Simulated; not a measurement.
# Phonons of CaF₂

Fluorite (CaF₂, space group Fm3̄m, No. 225), with a = 5.326 Å. The phonons were computed with LDA from displaced atoms in supercells that cover a 6 × 6 × 6 mesh of wavevectors (a plane-wave cutoff of 420 eV and 6 × 6 × 6 k-points for the unit cell), at the computed lattice constants. The density of states beside it is slightly smoothed.

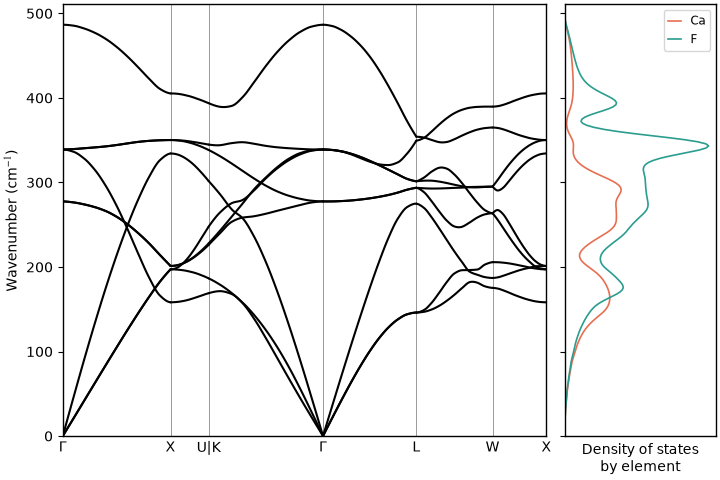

With three atoms in the primitive cell there are nine branches, three of them acoustic. Half of the modes lie below 275 cm⁻¹. Along Γ–L, for example, the two lowest branches coincide: they are the transverse acoustic pair, which reaches 146 cm⁻¹ at L. The zero-point energy comes to 50 meV per atom. The LO–TO splitting is included. It puts the highest mode at Γ, approached from X, at 487 cm⁻¹; without it all modes there would lie at 339 cm⁻¹ or below.

Run time: 21 min on 16 threads of Arm Neoverse N1, shared host (finite-displacement phonons and thermal conductivity, LDA, CaF2, 3 atoms in the unit cell, k-mesh 6×6×6, cutoff 420 eV, q-mesh 6×6×6, third-order supercell 3×3×3, dense mesh 21×21×21).
